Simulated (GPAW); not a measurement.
# A spectrum of SrCl₂ on a coarse and a fine mesh

SrCl₂, cubic, space group Fm3̄m (No. 225), a = 6.977 Å. Two runs with PBE in GPAW differ in the mesh of k-points. The plot shows ε₂, with Lorentzian lines of 0.30 eV full width. The finer run also keeps more bands (77 against 53), which lie too high to show in the plot.

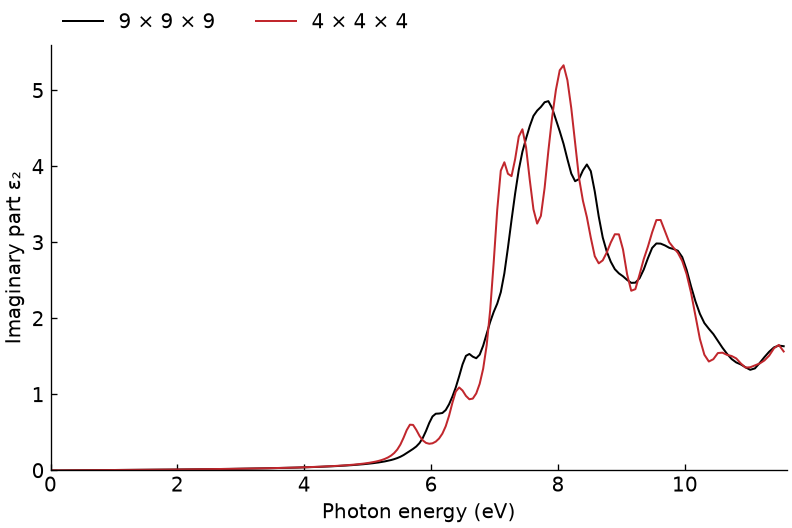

The two curves differ by up to 30 % of the tallest peak. What differs between the meshes belongs to the sampling, not to the crystal: with few points each transition shows as a line of its own.

Values given without a source come from calculations.

Measured cost of this study's runs, whether or not they are used above (GPAW, PBE, SrCl2, 3 atoms, cutoff 500 eV), all on 1 thread of Arm Neoverse V1, shared host:

| run | k-mesh | local-field cutoff | wall time |
| --- | --- | --- | --- |
| SCF | 6×6×6 | – | 11 s |
| states at fixed density | 9×9×9 | – | 4.2 min |
| dielectric function | 9×9×9 | 60 eV | 37 s |
| states at fixed density | 4×4×4 | – | 32 s |
| dielectric function | 4×4×4 | 60 eV | 8.3 s |

Each time is that of one step. Some steps read the files of earlier runs, which need not all be listed here.
